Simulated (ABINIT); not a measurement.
K$_{2}$S: phonon calculation (part 1 of 3)

- system: K$_{2}$S (Fm-3m, 3 atoms in the cell)
- method: Kohn-Sham DFT of a periodic cell, PBEsol, PseudoDojo NC SR PBEsol v0.4.1 standard, no spin polarisation (ABINIT 10.8.3)

The structure derives from a Materials Project entry.

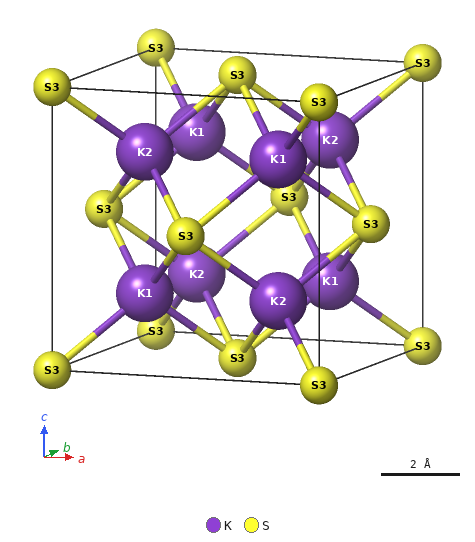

Figure 1. The structure as given in the input (ball-and-stick view of the cell 4 times as large as that of the calculation, set on its symmetry axes, seen slightly off an axis; atoms are numbered from 1 in the order of the input).

### Results in brief

```json
{"quantity": "outcome", "value": "converged"}
{"quantity": "space group (tolerance 0.01 Å)", "value": "Fm-3m (225)"}
{"quantity": "electrons treated", "value": "24"}
{"quantity": "free energy", "value": "−1935.5240 eV"}
{"quantity": "Fermi energy of the self-consistent step", "value": "1.536 eV"}
{"quantity": "pressure", "value": "−0.64 GPa"}
{"quantity": "largest force (length of the vector)", "value": "under 0.001 eV/Å"}
{"quantity": "ε∞ (xx, yy, zz)", "value": "3.15, 3.15, 3.15"}
{"quantity": "Born charges (mean of the diagonal)", "value": "S3 (−1.95 e); K1, K2 (0.97 e)"}
{"quantity": "hardware", "value": "1 thread of Arm Neoverse V2, 24 GiB of memory available, shared host"}
{"quantity": "wall time", "value": "30 min"}
{"quantity": "peak memory", "value": "0.56 GiB"}
```

### Input
```
# Datasets
ndtset 3

# Pseudopotentials
pp_dirpath "./"
pseudos "K.upf, S.upf"

# Structure
acell 5.2424040611 5.2424040611 5.2424040611 Angstrom
rprim
     0.0000000000     0.7071067812     0.7071067812
     0.7071067812     0.0000000000     0.7071067812
     0.7071067812     0.7071067812     0.0000000000
ntypat 2
znucl 19 16
natom 3
typat 1 1 2
xred
            1/4            1/4            1/4
            3/4            3/4            3/4
            0.0            0.0            0.0

# Plane-wave basis
ecut 33.0

# k points
ngkpt 4 4 4
nshiftk 4
shiftk
     0.5000000000     0.5000000000     0.5000000000
     0.5000000000     0.0000000000     0.0000000000
     0.0000000000     0.5000000000     0.0000000000
     0.0000000000     0.0000000000     0.5000000000

# Exchange and correlation
ixc -116133

# Bands and occupations
nband 12
occopt 1

# SCF cycle
nstep 80
diemac 6.0

# Output
prteig 0
prtebands 0
prtwf 0
prtden 0
prtpot 0

# Dataset 1: ground state
kptopt1 1
tolvrs1 1.0e-15
prtwf1 1

# Dataset 2: derivatives of the wave functions by k
iscf2 -3
rfelfd2 2
rfdir2 1 1 1
getwfk2 1
kptopt2 2
nqpt2 1
qpt2 0.0 0.0 0.0
tolwfr2 1.0e-18
prtwf2 1

# Dataset 3: response at q = 0 to electric field, atomic displacements
rfelfd3 3
rfphon3 1
rfatpol3 1 3
rfdir3 1 1 1
getwfk3 1
getddk3 2
kptopt3 2
nqpt3 1
qpt3 0.0 0.0 0.0
tolvrs3 1.0e-8
```

### File mrgddb.in
```
merged_DDB
K2S
2
runo_DS1_DDB
runo_DS3_DDB
```

### File anaddb.abi
```
ddb_filepath "merged_DDB"
output_file "anaddb.abo"
outdata_prefix "ana"
asr 1
chneut 1
dipdip 1
dieflag 1
enunit 0
nfreq 1
frmin 0.0
frmax 0.0
eivec 1
nph1l 1
qph1l 0.0 0.0 0.0 1.0
nph2l 3
qph2l
  1.0 0.0 0.0 0.0
  0.0 1.0 0.0 0.0
  0.0 0.0 1.0 0.0
```

Run as:
```bash
abinit run.abi > log 2>&1
mrgddb < mrgddb.in > mrgddb.log 2>&1
anaddb anaddb.abi > anaddb.log 2>&1
```

### What the program printed
```
.Version 10.8.3 of ABINIT
 DATASET    1 : space group Fm -3 m (#225); Bravais cF (face-center cubic)
================================================================================
 Values of the parameters that define the memory need for DATASET  1.
     intxc =       0    ionmov =       0      iscf =       7    lmnmax =       6
     lnmax =       6     mgfft =      54  mpssoang =       3    mqgrid =    3001
     natom =       3  nloc_mem =       1    nspden =       1   nspinor =       1
    nsppol =       1      nsym =      48    n1xccc =    2501    ntypat =       2
    occopt =       1   xclevel =       2
       mpw =        6237          nfft =      157464          nkpt =          10
================================================================================
================================================================================

 DATASET    2 : space group Fm -3 m (#225); Bravais cF (face-center cubic)
================================================================================
 Values of the parameters that define the memory need for DATASET  2 (RF).
     intxc =       0      iscf =      -3    lmnmax =       6     lnmax =       6
     mgfft =      54  mpssoang =       3    mqgrid =    3001     natom =       3
  nloc_mem =       1    nspden =       1   nspinor =       1    nsppol =       1
      nsym =      48    n1xccc =    2501    ntypat =       2    occopt =       1
   xclevel =       2
      nfft =      157464          nkpt =         128
================================================================================
================================================================================

 DATASET    3 : space group Fm -3 m (#225); Bravais cF (face-center cubic)
================================================================================
 Values of the parameters that define the memory need for DATASET  3 (RF).
     intxc =       0      iscf =       7    lmnmax =       6     lnmax =       6
     mgfft =      54  mpssoang =       3    mqgrid =    3001     natom =       3
  nloc_mem =       1    nspden =       1   nspinor =       1    nsppol =       1
      nsym =      48    n1xccc =    2501    ntypat =       2    occopt =       1
   xclevel =       2
      nfft =      157464          nkpt =         128
================================================================================
================================================================================

--------------------------------------------------------------------------------
------------- Echo of variables that govern the present computation ------------
--------------------------------------------------------------------------------
 -outvars: echo values of preprocessed input variables --------
            acell      9.9067079168E+00  9.9067079168E+00  9.9067079168E+00 Bohr
              amu      3.90983000E+01  3.20660000E+01
           diemac      6.00000000E+00
             ecut      3.30000000E+01 Hartree
           getddk1          0
           getddk2          0
           getddk3          2
           getwfk1          0
           getwfk2          1
           getwfk3          1
             iscf1          7
             iscf2         -3
             iscf3          7
              ixc     -116133
           jdtset        1    2    3
                       outvar_i_n : Printing only first  50 k-points.
           kptopt1          1
           kptopt2          2
           kptopt3          2
         kptrlatt        4   -4    4     -4    4    4     -4   -4    4
          kptrlen      5.60408028E+01
            natom           3
            nband1         12
            nband2         12
            nband3         12
           ndtset           3
            ngfft          54      54      54
             nkpt1         10
             nkpt2        128
             nkpt3        128
             nqpt1          0
             nqpt2          1
             nqpt3          1
            nstep          80
             nsym          48
           ntypat           2
        optdriver1          0
        optdriver2          1
        optdriver3          1
           prtden           0
        prtebands           0
           prteig           0
            prtwf1          1
            prtwf2          1
            prtwf3          0
           rfelfd1          0
           rfelfd2          2
           rfelfd3          3
           rfphon1          0
           rfphon2          0
           rfphon3          1
            rprim      0.0000000000E+00  7.0710678120E-01  7.0710678120E-01
                       7.0710678120E-01  0.0000000000E+00  7.0710678120E-01
                       7.0710678120E-01  7.0710678120E-01  0.0000000000E+00
           shiftk      5.00000000E-01  5.00000000E-01  5.00000000E-01
          spgroup         225
           tolvrs1     1.00000000E-15
           tolvrs2     0.00000000E+00
           tolvrs3     1.00000000E-08
           tolwfr1     0.00000000E+00
           tolwfr2     1.00000000E-18
           tolwfr3     0.00000000E+00
            typat      1  1  2
                       outvars : Printing only first  50 k-points.
           xangst      1.8534697307E+00  1.8534697307E+00  1.8534697307E+00
                       5.5604091921E+00  5.5604091921E+00  5.5604091921E+00
                       0.0000000000E+00  0.0000000000E+00  0.0000000000E+00
            xcart      3.5025501737E+00  3.5025501737E+00  3.5025501737E+00
                       1.0507650521E+01  1.0507650521E+01  1.0507650521E+01
                       0.0000000000E+00  0.0000000000E+00  0.0000000000E+00
             xred      2.5000000000E-01  2.5000000000E-01  2.5000000000E-01
                       7.5000000000E-01  7.5000000000E-01  7.5000000000E-01
                       0.0000000000E+00  0.0000000000E+00  0.0000000000E+00
            znucl       19.00000   16.00000

================================================================================

 chkinp: Checking input parameters for consistency, jdtset=   1.

 chkinp: Checking input parameters for consistency, jdtset=   2.

 chkinp: Checking input parameters for consistency, jdtset=   3.

================================================================================
== DATASET  1 ==================================================================

--- !DatasetInfo
iteration_state: {dtset: 1, }
dimensions: {natom: 3, nkpt: 10, mband: 12, nsppol: 1, nspinor: 1, nspden: 1, mpw: 6237, }
cutoff_energies: {ecut:  33.0, pawecutdg:  -1.0, }
electrons: {nelect:   2.40000000E+01, charge:   0.00000000E+00, occopt:   1.00000000E+00, tsmear:   1.00000000E-02, }
meta: {optdriver: 0, ionmov: 0, optcell: 0, iscf: 7, paral_kgb: 0, }
...

 Real(R)+Recip(G) space primitive vectors, cartesian coordinates (Bohr,Bohr^-1):
 R(1)=  0.0000000  7.0051003  7.0051003  G(1)= -0.0713766  0.0713766  0.0713766
 R(2)=  7.0051003  0.0000000  7.0051003  G(2)=  0.0713766 -0.0713766  0.0713766
 R(3)=  7.0051003  7.0051003  0.0000000  G(3)=  0.0713766  0.0713766 -0.0713766
 Unit cell volume ucvol=  6.8750059E+02 bohr^3
 Angles (23,13,12)=  6.00000000E+01  6.00000000E+01  6.00000000E+01 degrees

 getcut: wavevector=  0.0000  0.0000  0.0000  ngfft=  54  54  54
         ecut(hartree)=     33.000   => boxcut(ratio)=   2.10859

--- Pseudopotential description ------------------------------------------------
- pspini: atom type   1  psp file is ./K.upf
  19.00000   9.00000  180301                  znucl, zion, pspdat
12 -116133 2 -1 2250                          pspcod,pspxc,lmax,lloc,mmax
     nproj     2     2     2

- pspini: atom type   2  psp file is ./S.upf
  16.00000   6.00000  180301                  znucl, zion, pspdat
12 -116133 2 -1 1146                          pspcod,pspxc,lmax,lloc,mmax
     nproj     2     2     2

   6.08843951E+02                                ecore*ucvol(ha*bohr**3)
--------------------------------------------------------------------------------

================================================================================

--- !BeginCycle
iteration_state: {dtset: 1, }
solver: {iscf: 7, nstep: 80, nline: 4, wfoptalg: 0, }
tolerances: {tolvrs: 1.00E-15, }
...

     iter   Etot(hartree)      deltaE(h)  residm     vres2
 ETOT  1  -71.023737667441    -7.102E+01 1.056E-01 6.869E+02
 ETOT  2  -71.113419089302    -8.968E-02 1.005E-04 1.349E+02
 ETOT  3  -71.128689506090    -1.527E-02 9.758E-05 5.560E+00
 ETOT  4  -71.129181436095    -4.919E-04 5.283E-06 2.129E-01
 ETOT  5  -71.129196287615    -1.485E-05 1.372E-07 9.556E-03
 ETOT  6  -71.129196573106    -2.855E-07 4.378E-09 2.461E-03
 ETOT  7  -71.129196664010    -9.090E-08 1.213E-09 1.582E-04
 ETOT  8  -71.129196667480    -3.470E-09 4.690E-11 2.977E-06
 ETOT  9  -71.129196667559    -7.901E-11 3.829E-12 9.497E-08
 ETOT 10  -71.129196667563    -4.775E-12 8.719E-14 3.173E-09
 ETOT 11  -71.129196667566    -2.387E-12 3.066E-15 1.234E-10
 ETOT 12  -71.129196667567    -9.521E-13 1.182E-16 7.224E-12
 ETOT 13  -71.129196667565     2.018E-12 7.071E-18 5.944E-14
 ETOT 14  -71.129196667566    -1.691E-12 2.083E-19 2.236E-14
 ETOT 15  -71.129196667559     7.034E-12 1.616E-20 5.787E-16

 At SCF step   15       vres2   =  5.79E-16 < tolvrs=  1.00E-15 =>converged.

 Cartesian components of stress tensor (hartree/bohr^3)
  sigma(1 1)=  2.19194865E-05  sigma(3 2)=  0.00000000E+00
  sigma(2 2)=  2.19194865E-05  sigma(3 1)=  0.00000000E+00
  sigma(3 3)=  2.19194865E-05  sigma(2 1)=  0.00000000E+00

--- !ResultsGS
iteration_state: {dtset: 1, }
comment   : Summary of ground state results
lattice_vectors:
- [  0.0000000,   7.0051003,   7.0051003, ]
- [  7.0051003,   0.0000000,   7.0051003, ]
- [  7.0051003,   7.0051003,   0.0000000, ]
lattice_lengths: [   9.90671,    9.90671,    9.90671, ]
lattice_angles: [ 60.000,  60.000,  60.000, ] # degrees, (23, 13, 12)
lattice_volume:   6.8750059E+02
convergence: {deltae:  7.034E-12, res2:  5.787E-16, residm:  1.616E-20, diffor: null, }
etotal    :  -7.11291967E+01
entropy   :   0.00000000E+00
fermie    :   5.64458511E-02
cartesian_stress_tensor: # hartree/bohr^3
- [  2.19194865E-05,   0.00000000E+00,   0.00000000E+00, ]
- [  0.00000000E+00,   2.19194865E-05,   0.00000000E+00, ]
- [  0.00000000E+00,   0.00000000E+00,   2.19194865E-05, ]
pressure_GPa:  -6.4489E-01
xred      :
- [  2.5000E-01,   2.5000E-01,   2.5000E-01,  K]
- [  7.5000E-01,   7.5000E-01,   7.5000E-01,  K]
- [  0.0000E+00,   0.0000E+00,   0.0000E+00,  S]
cartesian_forces: # hartree/bohr
- [ -5.76575300E-29,   1.92191767E-29,  -3.20319611E-29, ]
- [  5.76575300E-29,  -1.92191767E-29,   6.40639222E-30, ]
- [ -0.00000000E+00,  -1.86839795E-45,   2.56255689E-29, ]
force_length_stats: {min:   2.56255689E-29, max:   6.87009028E-29, mean:   5.18131862E-29, }
...

 Integrated electronic density in atomic spheres:
```
